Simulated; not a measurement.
# Mg₂Si and Mg₂Ge: how the bands change down the column

Mg₂Si and Mg₂Ge in one structure type (Fm3̄m), both from a PBE calculation by the program. They differ in one element alone, Si and Ge, which stand in one column of the periodic table. Each panel has its zero at its own valence-band top.

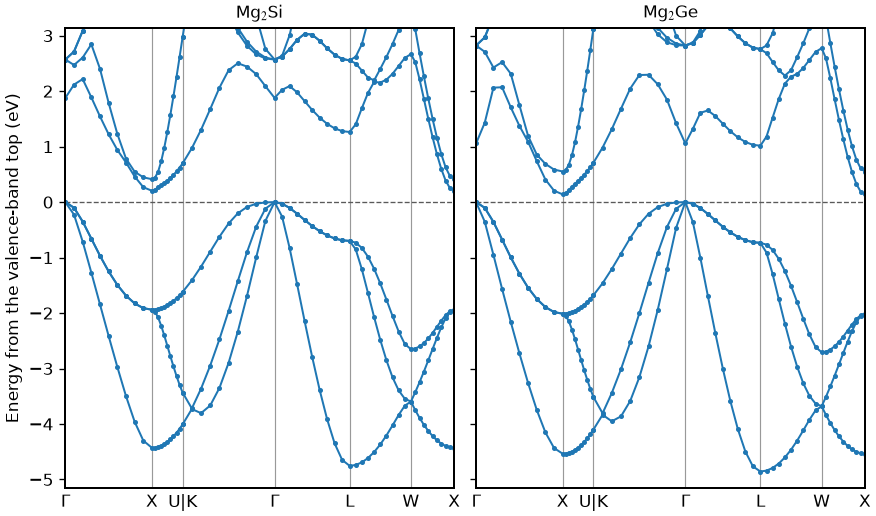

| compound | a (Å) | gap on the path (eV) | kind | valence top | conduction bottom |
| --- | --- | --- | --- | --- | --- |
| Mg₂Si | 6.35 | 0.20 | indirect | Γ | X |
| Mg₂Ge | 6.38 | 0.14 | indirect | Γ | X |

From Mg₂Si to Mg₂Ge the gap falls, from 0.20 to 0.14 eV. Both gaps are indirect on this path. Spin–orbit coupling is left out, which matters most for the heaviest of them.

What the underlying runs cost (SCF and bands, PBE, 3 atoms, k-mesh 6×6×6, cutoff 420 eV), on shared hosts:

| formula | hardware | wall time |
| --- | --- | --- |
| Mg2Si | 1 × NVIDIA H100 80GB HBM3 (shared by up to 6 runs) with 3 threads of AMD EPYC 7R13 (Zen 3) | 7 s |
| Mg2Ge | 1 × NVIDIA GB200 (shared by up to 2 runs) with 24 threads of Arm Neoverse V2 | 1.3 s |
